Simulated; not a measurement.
# CH₂Al (quartet): PBE, r2SCAN, PBE0, B3LYP, wB97M-V over vertical spin and charge gaps, cc-pVDZ, part 2 of 3

Gaussian basis; cc-pVDZ, all electrons in the functionals.

### Step 14. PBE0, charge 0, sextet

The input, in.yaml:

```yaml
crystal:
  periodic: [false, false, false]
  atoms:
    - {symbol: Al, position_ang: [0.000000, -0.074388, 0.613390]}
    - {symbol: C, position_ang: [0.000000, 0.010117, -1.308029]}
    - {symbol: H, position_ang: [0.000000, 1.321704, 1.420502]}
    - {symbol: H, position_ang: [0.000000, 0.549036, -2.253748]}
basis:
  gaussian: {orbitals: cc-pVDZ}
magnetization: {spin_polarized: true, initial_magnetization: 5}
hamiltonian: {xc: {name: PBE0}}
output: {forces: true, orbitals: {seedname: orbitals}}
```

Command:

```sh
> dft run in.yaml --threads 1 --pin off --events-out ev --progress --plain --max-ram 4096MiB --backend cpu
```

The program printed:

```text
Functional definition: PBE0
  name "PBE0"
  cite "Adamo & Barone, J. Chem. Phys. 110, 6158 (1999) doi:10.1063/1.478522"
  cite "Perdew, Burke & Ernzerhof, Phys. Rev. Lett. 77, 3865 (1996) doi:10.1103/PhysRevLett.77.3865"
  parent pbe
  parameter a = 0.25
  parameter kappa = 0.804
  parameter beta = 0.06672455060314922
  exchange = (1 - a)*pbe_x(kappa = kappa, mu = beta*pi^2/3) + a*exact_x
  correlation = pbe_c(beta = beta)
401 factors; integrals over basis functions are off by at most 1.0e-3 eV
mean field evaluation 1: about -7650.0907 eV, gradient 1.4e1 eV
mean field evaluation 2: about -7648.6176 eV, gradient 1.8e1 eV
mean field evaluation 4: about -7651.4355 eV, gradient 5.4e-1 eV
mean field evaluation 8: about -7651.5128 eV, gradient 1.7e-1 eV
mean field evaluation 16: about -7651.5135 eV, gradient 1.1e-4 eV
mean field -7651.51353921 eV, -281.1879361839 hartree, gradient 2.7e-5 eV, S^2 8.759971; 0 other end points of the search recorded, 0 dependent functions left out
the calculation of the forces begins
reference -7651.51356851 eV, -281.1879372605 hartree; 13, 8 occupied and 29, 34 virtual orbitals, 401 factors
Total energy: -7651.51356851 eV, -281.1879372605 hartree
Atom 0 at     0.000000    -0.074388     0.613390 Å, force     0.000000    -3.108707     0.984919 eV/Å
Atom 1 at     0.000000     0.010117    -1.308029 Å, force    -0.000000     0.561806    -1.403311 eV/Å
Atom 2 at     0.000000     1.321704     1.420502 Å, force    -0.000000     2.479820     0.760284 eV/Å
Atom 3 at     0.000000     0.549036    -2.253748 Å, force     0.000000     0.067082    -0.341891 eV/Å
Dipole moment:    -0.000000     0.416052    -0.115777 e Å
```

Run time: 1.1 s. Hardware: 1 thread of AMD EPYC 7R13, shared host.

From the report: ⟨S²⟩ of the determinant 8.760 (pure sextet: 8.75).

From charge 0, quartet: +5.536 eV.

### Step 15. PBE0, charge 1, triplet

Edit in.yaml of step 14 so:

```diff
@@ -9,3 +9,4 @@
   gaussian: {orbitals: cc-pVDZ}
-magnetization: {spin_polarized: true, initial_magnetization: 5}
+total_charge: 1
+magnetization: {spin_polarized: true, initial_magnetization: 2}
 hamiltonian: {xc: {name: PBE0}}
```

The command is unchanged.

The program printed:

```text
Functional definition: PBE0
  name "PBE0"
  cite "Adamo & Barone, J. Chem. Phys. 110, 6158 (1999) doi:10.1063/1.478522"
  cite "Perdew, Burke & Ernzerhof, Phys. Rev. Lett. 77, 3865 (1996) doi:10.1103/PhysRevLett.77.3865"
  parent pbe
  parameter a = 0.25
  parameter kappa = 0.804
  parameter beta = 0.06672455060314922
  exchange = (1 - a)*pbe_x(kappa = kappa, mu = beta*pi^2/3) + a*exact_x
  correlation = pbe_c(beta = beta)
401 factors; integrals over basis functions are off by at most 1.0e-3 eV
mean field evaluation 1: about -7639.5950 eV, gradient 3.7e1 eV
mean field evaluation 2: about -7605.3102 eV, gradient 6.0e1 eV
mean field evaluation 4: about -7649.1202 eV, gradient 1.7e0 eV
mean field evaluation 8: about -7649.1980 eV, gradient 1.8e-1 eV
mean field evaluation 16: about -7649.1991 eV, gradient 1.2e-3 eV
mean field -7649.19911696 eV, -281.1028827349 hartree, gradient 3.3e-5 eV, S^2 2.020409; 0 other end points of the search recorded, 0 dependent functions left out
the calculation of the forces begins
reference -7649.19914461 eV, -281.1028837511 hartree; 11, 9 occupied and 31, 33 virtual orbitals, 401 factors
Total energy: -7649.19914461 eV, -281.1028837511 hartree
Atom 0 at     0.000000    -0.074388     0.613390 Å, force    -0.000000     1.416891    -1.799787 eV/Å
Atom 1 at     0.000000     0.010117    -1.308029 Å, force     0.000000    -0.405687     1.786060 eV/Å
Atom 2 at     0.000000     1.321704     1.420502 Å, force     0.000000    -0.850280     0.511385 eV/Å
Atom 3 at     0.000000     0.549036    -2.253748 Å, force    -0.000000    -0.160924    -0.497658 eV/Å
Dipole moment:    -0.000000    -0.271846     0.493613 e Å
```

Wall time 1.2 s (1 thread of AMD EPYC 7R13, shared host).

From the report: ⟨S²⟩ of the determinant 2.020 (pure triplet: 2.00).

From charge 0, quartet: +7.851 eV.

Orbitals, density, ELF and potential are computed afterwards from the orbital file.

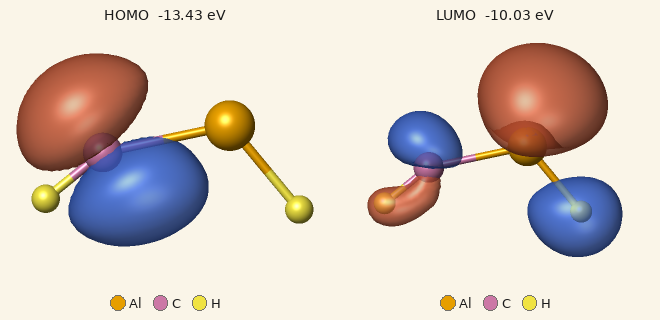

PBE0/cc-pVDZ orbitals (alpha spin) near the gap, drawn at the value that encloses 70 % of each; the two colours are the two signs.

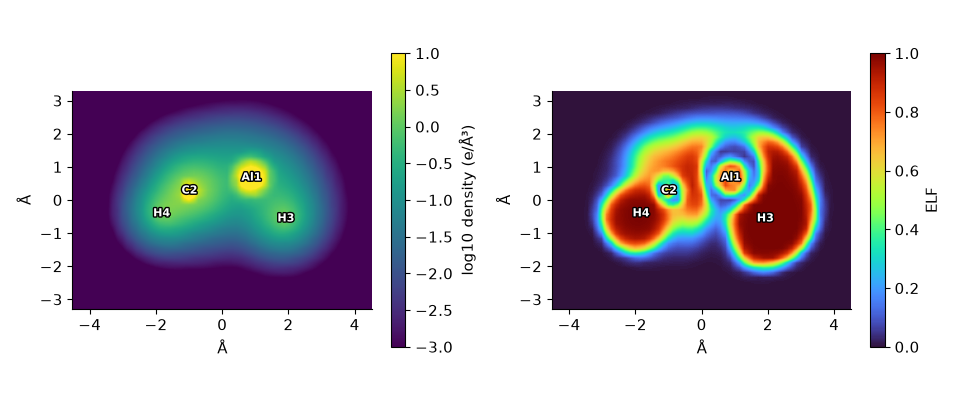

Density (left) and ELF (right) in a plane through or near 4 of the atoms.

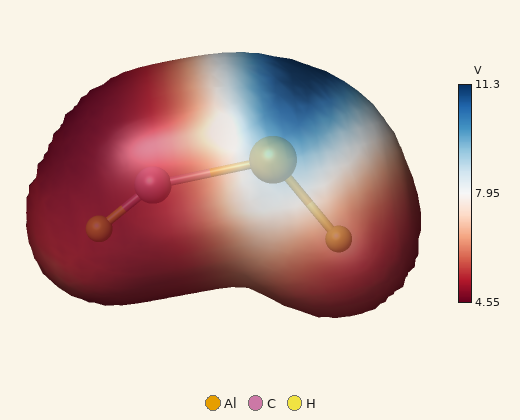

The potential that a unit positive charge feels on the 0.002 e/bohr³ surface, from 4.55 V near C2 to 11.34 V near Al1.

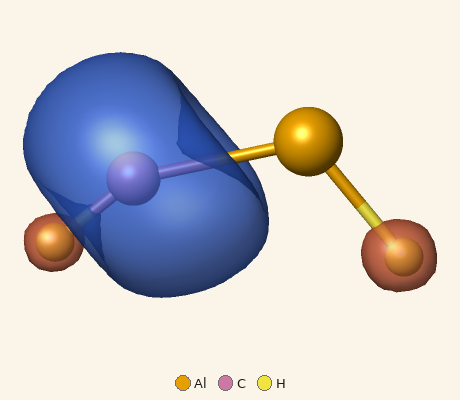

Spin density at ±0.04 e/Å³ (alpha excess blue, beta excess red).

### Step 16. PBE0, charge 1, quintet

Edit in.yaml of step 15 so:

```diff
@@ -10,4 +10,4 @@
 total_charge: 1
-magnetization: {spin_polarized: true, initial_magnetization: 2}
+magnetization: {spin_polarized: true, initial_magnetization: 4}
 hamiltonian: {xc: {name: PBE0}}
-output: {forces: true, orbitals: {seedname: orbitals}}
+output: {orbitals: {seedname: orbitals}}
```

The command is unchanged.

The program printed (excerpt; [...] marks lines left out):

```text
Functional definition: PBE0
  name "PBE0"
  cite "Adamo & Barone, J. Chem. Phys. 110, 6158 (1999) doi:10.1063/1.478522"
  cite "Perdew, Burke & Ernzerhof, Phys. Rev. Lett. 77, 3865 (1996) doi:10.1103/PhysRevLett.77.3865"
  parent pbe
[...]
401 factors; integrals over basis functions are off by at most 1.0e-3 eV
[...]
mean field -7645.84723167 eV, -280.9797032226 hartree, gradient 1.5e-5 eV, S^2 6.013094; 0 other end points of the search recorded, 0 dependent functions left out
reference -7645.84725865 eV, -280.9797042141 hartree; 12, 8 occupied and 30, 34 virtual orbitals, 401 factors
Total energy: -7645.84725865 eV, -280.9797042141 hartree
```

It took 0.91 s on 1 thread of AMD EPYC 7R13, shared host.

From the report: ⟨S²⟩ of the determinant 6.013 (pure quintet: 6.00).

From charge 0, quartet: +11.203 eV.

### Step 17. B3LYP, charge 0, quartet

Edit in.yaml of step 16 so:

```diff
@@ -9,5 +9,3 @@
   gaussian: {orbitals: cc-pVDZ}
-total_charge: 1
-magnetization: {spin_polarized: true, initial_magnetization: 4}
-hamiltonian: {xc: {name: PBE0}}
-output: {orbitals: {seedname: orbitals}}
+magnetization: {spin_polarized: true, initial_magnetization: 3}
+hamiltonian: {xc: {name: B3LYP}}
```

Launched as before.

The program printed (excerpt; [...] marks lines left out):

```text
Functional definition: B3LYP
  name "B3LYP"
  cite "Stephens, Devlin, Chabalowski & Frisch, J. Phys. Chem. 98, 11623 (1994) doi:10.1021/j100096a001"
  cite "Becke, Phys. Rev. A 38, 3098 (1988) doi:10.1103/PhysRevA.38.3098"
  cite "Lee, Yang & Parr, Phys. Rev. B 37, 785 (1988) doi:10.1103/PhysRevB.37.785"
  cite "Vosko, Wilk & Nusair, Can. J. Phys. 58, 1200 (1980) doi:10.1139/p80-159"
[...]
401 factors; integrals over basis functions are off by at most 1.0e-3 eV
[...]
mean field -7662.08823022 eV, -281.5765489105 hartree, gradient 9.3e-6 eV, S^2 3.757404; 0 other end points of the search recorded, 0 dependent functions left out
reference -7662.08843122 eV, -281.5765562971 hartree; 12, 9 occupied and 30, 33 virtual orbitals, 401 factors
Total energy: -7662.08843122 eV, -281.5765562971 hartree
```

It took 0.82 s on 1 thread of AMD EPYC 7R13, shared host.

From the report: ⟨S²⟩ of the determinant 3.757 (pure quartet: 3.75).

### Step 18. B3LYP, charge 0, doublet

Edit in.yaml of step 17 so:

```diff
@@ -9,3 +9,3 @@
   gaussian: {orbitals: cc-pVDZ}
-magnetization: {spin_polarized: true, initial_magnetization: 3}
+magnetization: {spin_polarized: true, initial_magnetization: 1}
 hamiltonian: {xc: {name: B3LYP}}
```

The command is unchanged.

The program printed (excerpt; [...] marks lines left out):

```text
Functional definition: B3LYP
  name "B3LYP"
  cite "Stephens, Devlin, Chabalowski & Frisch, J. Phys. Chem. 98, 11623 (1994) doi:10.1021/j100096a001"
  cite "Becke, Phys. Rev. A 38, 3098 (1988) doi:10.1103/PhysRevA.38.3098"
  cite "Lee, Yang & Parr, Phys. Rev. B 37, 785 (1988) doi:10.1103/PhysRevB.37.785"
  cite "Vosko, Wilk & Nusair, Can. J. Phys. 58, 1200 (1980) doi:10.1139/p80-159"
[...]
401 factors; integrals over basis functions are off by at most 1.0e-3 eV
[...]
mean field -7662.13865003 eV, -281.5784018045 hartree, gradient 8.8e-6 eV, S^2 1.617936; 9 other end points of the search recorded, 0 dependent functions left out
reference -7662.13885116 eV, -281.5784091958 hartree; 11, 10 occupied and 31, 32 virtual orbitals, 401 factors
Total energy: -7662.13885116 eV, -281.5784091958 hartree
```

Wall time 7 s (1 thread of AMD EPYC 7R13, shared host).

From the report: ⟨S²⟩ of the determinant 1.618 (pure doublet: 0.75). The determinant is far from a pure spin state, so its energy mixes those of several spin states (harmless only where they are near-degenerate, as at dissociation).

From charge 0, quartet: -0.050 eV.

### Step 19. B3LYP, charge 0, sextet

Edit in.yaml of step 18 so:

```diff
@@ -9,3 +9,3 @@
   gaussian: {orbitals: cc-pVDZ}
-magnetization: {spin_polarized: true, initial_magnetization: 1}
+magnetization: {spin_polarized: true, initial_magnetization: 5}
 hamiltonian: {xc: {name: B3LYP}}
```

Launched as before.

The program printed (excerpt; [...] marks lines left out):

```text
Functional definition: B3LYP
  name "B3LYP"
  cite "Stephens, Devlin, Chabalowski & Frisch, J. Phys. Chem. 98, 11623 (1994) doi:10.1021/j100096a001"
  cite "Becke, Phys. Rev. A 38, 3098 (1988) doi:10.1103/PhysRevA.38.3098"
  cite "Lee, Yang & Parr, Phys. Rev. B 37, 785 (1988) doi:10.1103/PhysRevB.37.785"
  cite "Vosko, Wilk & Nusair, Can. J. Phys. 58, 1200 (1980) doi:10.1139/p80-159"
[...]
401 factors; integrals over basis functions are off by at most 1.0e-3 eV
[...]
mean field -7656.30901143 eV, -281.3641665376 hartree, gradient 3.0e-5 eV, S^2 8.758906; 0 other end points of the search recorded, 0 dependent functions left out
reference -7656.30922180 eV, -281.3641742682 hartree; 13, 8 occupied and 29, 34 virtual orbitals, 401 factors
Total energy: -7656.30922180 eV, -281.3641742682 hartree
```

Wall time 0.91 s (1 thread of AMD EPYC 7R13, shared host).

From the report: ⟨S²⟩ of the determinant 8.759 (pure sextet: 8.75).

From charge 0, quartet: +5.779 eV.

### Step 20. B3LYP, charge 1, triplet

Edit in.yaml of step 19 so:

```diff
@@ -9,3 +9,4 @@
   gaussian: {orbitals: cc-pVDZ}
-magnetization: {spin_polarized: true, initial_magnetization: 5}
+total_charge: 1
+magnetization: {spin_polarized: true, initial_magnetization: 2}
 hamiltonian: {xc: {name: B3LYP}}
```

Same command.

The program printed (excerpt; [...] marks lines left out):

```text
Functional definition: B3LYP
  name "B3LYP"
  cite "Stephens, Devlin, Chabalowski & Frisch, J. Phys. Chem. 98, 11623 (1994) doi:10.1021/j100096a001"
  cite "Becke, Phys. Rev. A 38, 3098 (1988) doi:10.1103/PhysRevA.38.3098"
  cite "Lee, Yang & Parr, Phys. Rev. B 37, 785 (1988) doi:10.1103/PhysRevB.37.785"
  cite "Vosko, Wilk & Nusair, Can. J. Phys. 58, 1200 (1980) doi:10.1139/p80-159"
[...]
401 factors; integrals over basis functions are off by at most 1.0e-3 eV
[...]
mean field -7654.27954253 eV, -281.2895849310 hartree, gradient 3.9e-5 eV, S^2 2.016793; 0 other end points of the search recorded, 0 dependent functions left out
reference -7654.27975069 eV, -281.2895925808 hartree; 11, 9 occupied and 31, 33 virtual orbitals, 401 factors
Total energy: -7654.27975069 eV, -281.2895925808 hartree
```

It took 1 s on 1 thread of AMD EPYC 7R13, shared host.

From the report: ⟨S²⟩ of the determinant 2.017 (pure triplet: 2.00).

From charge 0, quartet: +7.809 eV.

### Step 21. B3LYP, charge 1, quintet

Edit in.yaml of step 20 so:

```diff
@@ -10,3 +10,3 @@
 total_charge: 1
-magnetization: {spin_polarized: true, initial_magnetization: 2}
+magnetization: {spin_polarized: true, initial_magnetization: 4}
 hamiltonian: {xc: {name: B3LYP}}
```

The command is unchanged.

The program printed (excerpt; [...] marks lines left out):

```text
Functional definition: B3LYP
  name "B3LYP"
  cite "Stephens, Devlin, Chabalowski & Frisch, J. Phys. Chem. 98, 11623 (1994) doi:10.1021/j100096a001"
  cite "Becke, Phys. Rev. A 38, 3098 (1988) doi:10.1103/PhysRevA.38.3098"
  cite "Lee, Yang & Parr, Phys. Rev. B 37, 785 (1988) doi:10.1103/PhysRevB.37.785"
  cite "Vosko, Wilk & Nusair, Can. J. Phys. 58, 1200 (1980) doi:10.1139/p80-159"
[...]
401 factors; integrals over basis functions are off by at most 1.0e-3 eV
[...]
mean field -7650.82123066 eV, -281.1624943139 hartree, gradient 7.6e-5 eV, S^2 6.011015; 0 other end points of the search recorded, 0 dependent functions left out
reference -7650.82142877 eV, -281.1625015944 hartree; 12, 8 occupied and 30, 34 virtual orbitals, 401 factors
Total energy: -7650.82142877 eV, -281.1625015944 hartree
```

Run time: 0.82 s. Hardware: 1 thread of AMD EPYC 7R13, shared host.

From the report: ⟨S²⟩ of the determinant 6.011 (pure quintet: 6.00).

From charge 0, quartet: +11.267 eV.

### Step 22. wB97M-V, charge 0, quartet

Edit in.yaml of step 21 so:

```diff
@@ -9,4 +9,4 @@
   gaussian: {orbitals: cc-pVDZ}
-total_charge: 1
-magnetization: {spin_polarized: true, initial_magnetization: 4}
-hamiltonian: {xc: {name: B3LYP}}
+magnetization: {spin_polarized: true, initial_magnetization: 3}
+hamiltonian: {xc: {name: wB97M-V}}
+output: {forces: true, orbitals: {seedname: orbitals}}
```

The command is unchanged.

The program printed:

```text
Functional definition: wB97M-V
  name "wB97M-V"
  cite "Mardirossian & Head-Gordon, J. Chem. Phys. 144, 214110 (2016) doi:10.1063/1.4952647"
  cite "Becke, J. Chem. Phys. 107, 8554 (1997) doi:10.1063/1.475007"
  cite "Vydrov & Van Voorhis, J. Chem. Phys. 133, 244103 (2010) doi:10.1063/1.3521275"
  # Of w^i u^j: cxij and so on, Table III.
  parameter omega = 0.3/bohr
  parameter cx = 0.15
  parameter cx01 = 1.007
  parameter cx10 = 0.259
  parameter css00 = 0.443
  parameter css04 = -1.437
  parameter css10 = -4.535
  parameter css20 = -3.390
  parameter css43 = 4.278
  parameter cos00 = 1.000
  parameter cos10 = 1.358
  parameter cos20 = 2.924
  parameter cos21 = -8.812
  parameter cos60 = -1.390
  parameter cos61 = 9.142
  parameter b = 6.0
  parameter c = 0.01
  gx(w, u) = 1 - cx + cx01*u + cx10*w
  gss(w, u) = css00 + css04*u^4 + css10*w + css20*w^2 + css43*w^4*u^3
  gos(w, u) = cos00 + cos10*w + (cos20 + cos21*u)*w^2 + (cos60 + cos61*u)*w^6
  exchange = spin_sum(e_x_unif_sr(omega)*gx(b97_w, b97_u_x)) + cx*exact_x_sr(omega) + exact_x_lr(omega)
  correlation = spin_sum(e_c_pw_mod_same_spin*gss(b97_w, b97_u_same))
      + integral(e_c_pw_mod_opposite_spin*gos(b97_w_opposite, b97_u_opposite)) + vv10(b, c)
401 factors; integrals over basis functions are off by at most 1.0e-3 eV
145 factors; integrals over basis functions are off by at most 1.6e-5 eV
mean field evaluation 1: about -7659.0225 eV, gradient 1.3e1 eV
mean field evaluation 2: about -7659.8310 eV, gradient 7.6e0 eV
mean field evaluation 4: about -7660.2223 eV, gradient 3.5e-1 eV
mean field evaluation 8: about -7660.2560 eV, gradient 4.2e-2 eV
mean field evaluation 16: about -7660.2560 eV, gradient 7.8e-5 eV
mean field -7660.25603348 eV, -281.5092169223 hartree, gradient 7.8e-5 eV, S^2 3.756114; 0 other end points of the search recorded, 0 dependent functions left out
the calculation of the forces begins
reference -7660.25607123 eV, -281.5092183095 hartree; 12, 9 occupied and 30, 33 virtual orbitals, 401 factors
Total energy: -7660.25607123 eV, -281.5092183095 hartree
Atom 0 at     0.000000    -0.074388     0.613390 Å, force    -0.000000    -0.109747     0.287001 eV/Å
Atom 1 at     0.000000     0.010117    -1.308029 Å, force     0.000000    -0.122020     0.002154 eV/Å
Atom 2 at     0.000000     1.321704     1.420502 Å, force     0.000000     0.073032     0.023763 eV/Å
Atom 3 at     0.000000     0.549036    -2.253748 Å, force     0.000000     0.158735    -0.312918 eV/Å
Dipole moment:    -0.000000    -0.031586    -0.071086 e Å
```

It took 3.3 s on 1 thread of AMD EPYC 7R13, shared host.

From the report: ⟨S²⟩ of the determinant 3.756 (pure quartet: 3.75).

### Step 23. wB97M-V, charge 0, doublet

Edit in.yaml of step 22 so:

```diff
@@ -9,3 +9,3 @@
   gaussian: {orbitals: cc-pVDZ}
-magnetization: {spin_polarized: true, initial_magnetization: 3}
+magnetization: {spin_polarized: true, initial_magnetization: 1}
 hamiltonian: {xc: {name: wB97M-V}}
```

Same command.

The program printed:

```text
Functional definition: wB97M-V
  name "wB97M-V"
  cite "Mardirossian & Head-Gordon, J. Chem. Phys. 144, 214110 (2016) doi:10.1063/1.4952647"
  cite "Becke, J. Chem. Phys. 107, 8554 (1997) doi:10.1063/1.475007"
  cite "Vydrov & Van Voorhis, J. Chem. Phys. 133, 244103 (2010) doi:10.1063/1.3521275"
  # Of w^i u^j: cxij and so on, Table III.
  parameter omega = 0.3/bohr
  parameter cx = 0.15
  parameter cx01 = 1.007
  parameter cx10 = 0.259
  parameter css00 = 0.443
  parameter css04 = -1.437
  parameter css10 = -4.535
  parameter css20 = -3.390
  parameter css43 = 4.278
  parameter cos00 = 1.000
  parameter cos10 = 1.358
  parameter cos20 = 2.924
  parameter cos21 = -8.812
  parameter cos60 = -1.390
  parameter cos61 = 9.142
  parameter b = 6.0
  parameter c = 0.01
  gx(w, u) = 1 - cx + cx01*u + cx10*w
  gss(w, u) = css00 + css04*u^4 + css10*w + css20*w^2 + css43*w^4*u^3
  gos(w, u) = cos00 + cos10*w + (cos20 + cos21*u)*w^2 + (cos60 + cos61*u)*w^6
  exchange = spin_sum(e_x_unif_sr(omega)*gx(b97_w, b97_u_x)) + cx*exact_x_sr(omega) + exact_x_lr(omega)
  correlation = spin_sum(e_c_pw_mod_same_spin*gss(b97_w, b97_u_same))
      + integral(e_c_pw_mod_opposite_spin*gos(b97_w_opposite, b97_u_opposite)) + vv10(b, c)
401 factors; integrals over basis functions are off by at most 1.0e-3 eV
145 factors; integrals over basis functions are off by at most 1.6e-5 eV
mean field evaluation 1: about -7653.5939 eV, gradient 2.8e1 eV
mean field evaluation 2: about -7640.4904 eV, gradient 4.8e1 eV
mean field evaluation 4: about -7659.3245 eV, gradient 8.9e-1 eV
mean field evaluation 8: about -7659.3782 eV, gradient 1.8e-1 eV
mean field evaluation 16: about -7659.3914 eV, gradient 1.2e-1 eV
mean field evaluation 32: about -7659.7924 eV, gradient 2.8e-1 eV
mean field evaluation 64: about -7660.2952 eV, gradient 2.5e-3 eV
mean field evaluation 96: about -7659.6673 eV, gradient 7.1e-1 eV
mean field -7660.29522474 eV, -281.5106571745 hartree, gradient 2.5e-6 eV, S^2 1.629960; 8 other end points of the search recorded, 0 dependent functions left out
the calculation of the forces begins
reference -7660.29526267 eV, -281.5106585684 hartree; 11, 10 occupied and 31, 32 virtual orbitals, 401 factors
Total energy: -7660.29526267 eV, -281.5106585684 hartree
Atom 0 at     0.000000    -0.074388     0.613390 Å, force    -0.000000    -0.062761    -0.469551 eV/Å
Atom 1 at     0.000000     0.010117    -1.308029 Å, force     0.000000     0.569280     1.070690 eV/Å
Atom 2 at     0.000000     1.321704     1.420502 Å, force     0.000000    -0.193692    -0.089241 eV/Å
Atom 3 at     0.000000     0.549036    -2.253748 Å, force     0.000000    -0.312827    -0.511898 eV/Å
Dipole moment:    -0.000000    -0.001379    -0.005974 e Å
```

It took 23 s on 1 thread of AMD EPYC 7R13, shared host.

From the report: ⟨S²⟩ of the determinant 1.630 (pure doublet: 0.75). The determinant is far from a pure spin state, so its energy mixes those of several spin states (harmless only where they are near-degenerate, as at dissociation).

From charge 0, quartet: -0.039 eV.

### Step 24. wB97M-V, charge 0, sextet

Edit in.yaml of step 23 so:

```diff
@@ -9,3 +9,3 @@
   gaussian: {orbitals: cc-pVDZ}
-magnetization: {spin_polarized: true, initial_magnetization: 1}
+magnetization: {spin_polarized: true, initial_magnetization: 5}
 hamiltonian: {xc: {name: wB97M-V}}
```

Launched as before.

The program printed:

```text
Functional definition: wB97M-V
  name "wB97M-V"
  cite "Mardirossian & Head-Gordon, J. Chem. Phys. 144, 214110 (2016) doi:10.1063/1.4952647"
  cite "Becke, J. Chem. Phys. 107, 8554 (1997) doi:10.1063/1.475007"
  cite "Vydrov & Van Voorhis, J. Chem. Phys. 133, 244103 (2010) doi:10.1063/1.3521275"
  # Of w^i u^j: cxij and so on, Table III.
  parameter omega = 0.3/bohr
  parameter cx = 0.15
  parameter cx01 = 1.007
  parameter cx10 = 0.259
  parameter css00 = 0.443
  parameter css04 = -1.437
  parameter css10 = -4.535
  parameter css20 = -3.390
  parameter css43 = 4.278
  parameter cos00 = 1.000
  parameter cos10 = 1.358
  parameter cos20 = 2.924
  parameter cos21 = -8.812
  parameter cos60 = -1.390
  parameter cos61 = 9.142
  parameter b = 6.0
  parameter c = 0.01
  gx(w, u) = 1 - cx + cx01*u + cx10*w
  gss(w, u) = css00 + css04*u^4 + css10*w + css20*w^2 + css43*w^4*u^3
  gos(w, u) = cos00 + cos10*w + (cos20 + cos21*u)*w^2 + (cos60 + cos61*u)*w^6
  exchange = spin_sum(e_x_unif_sr(omega)*gx(b97_w, b97_u_x)) + cx*exact_x_sr(omega) + exact_x_lr(omega)
  correlation = spin_sum(e_c_pw_mod_same_spin*gss(b97_w, b97_u_same))
      + integral(e_c_pw_mod_opposite_spin*gos(b97_w_opposite, b97_u_opposite)) + vv10(b, c)
401 factors; integrals over basis functions are off by at most 1.0e-3 eV
145 factors; integrals over basis functions are off by at most 1.6e-5 eV
mean field evaluation 1: about -7653.4626 eV, gradient 9.1e0 eV
mean field evaluation 2: about -7653.9523 eV, gradient 5.1e0 eV
mean field evaluation 4: about -7654.2043 eV, gradient 5.3e-1 eV
mean field evaluation 8: about -7654.2669 eV, gradient 1.7e-1 eV
mean field evaluation 16: about -7654.2693 eV, gradient 1.6e-4 eV
mean field -7654.26927827 eV, -281.2892077263 hartree, gradient 4.1e-5 eV, S^2 8.759324; 0 other end points of the search recorded, 0 dependent functions left out
the calculation of the forces begins
reference -7654.26931325 eV, -281.2892090119 hartree; 13, 8 occupied and 29, 34 virtual orbitals, 401 factors
Total energy: -7654.26931325 eV, -281.2892090119 hartree
Atom 0 at     0.000000    -0.074388     0.613390 Å, force     0.000000    -3.189550     1.057283 eV/Å
Atom 1 at     0.000000     0.010117    -1.308029 Å, force     0.000000     0.632168    -1.472054 eV/Å
Atom 2 at     0.000000     1.321704     1.420502 Å, force    -0.000000     2.517553     0.736286 eV/Å
Atom 3 at     0.000000     0.549036    -2.253748 Å, force    -0.000000     0.039829    -0.321515 eV/Å
Dipole moment:    -0.000000     0.396526    -0.125676 e Å
```

Run time: 4.1 s. Hardware: 1 thread of AMD EPYC 7R13, shared host.

From the report: ⟨S²⟩ of the determinant 8.759 (pure sextet: 8.75).

From charge 0, quartet: +5.987 eV.

(Part 2 of 3 ends here.)
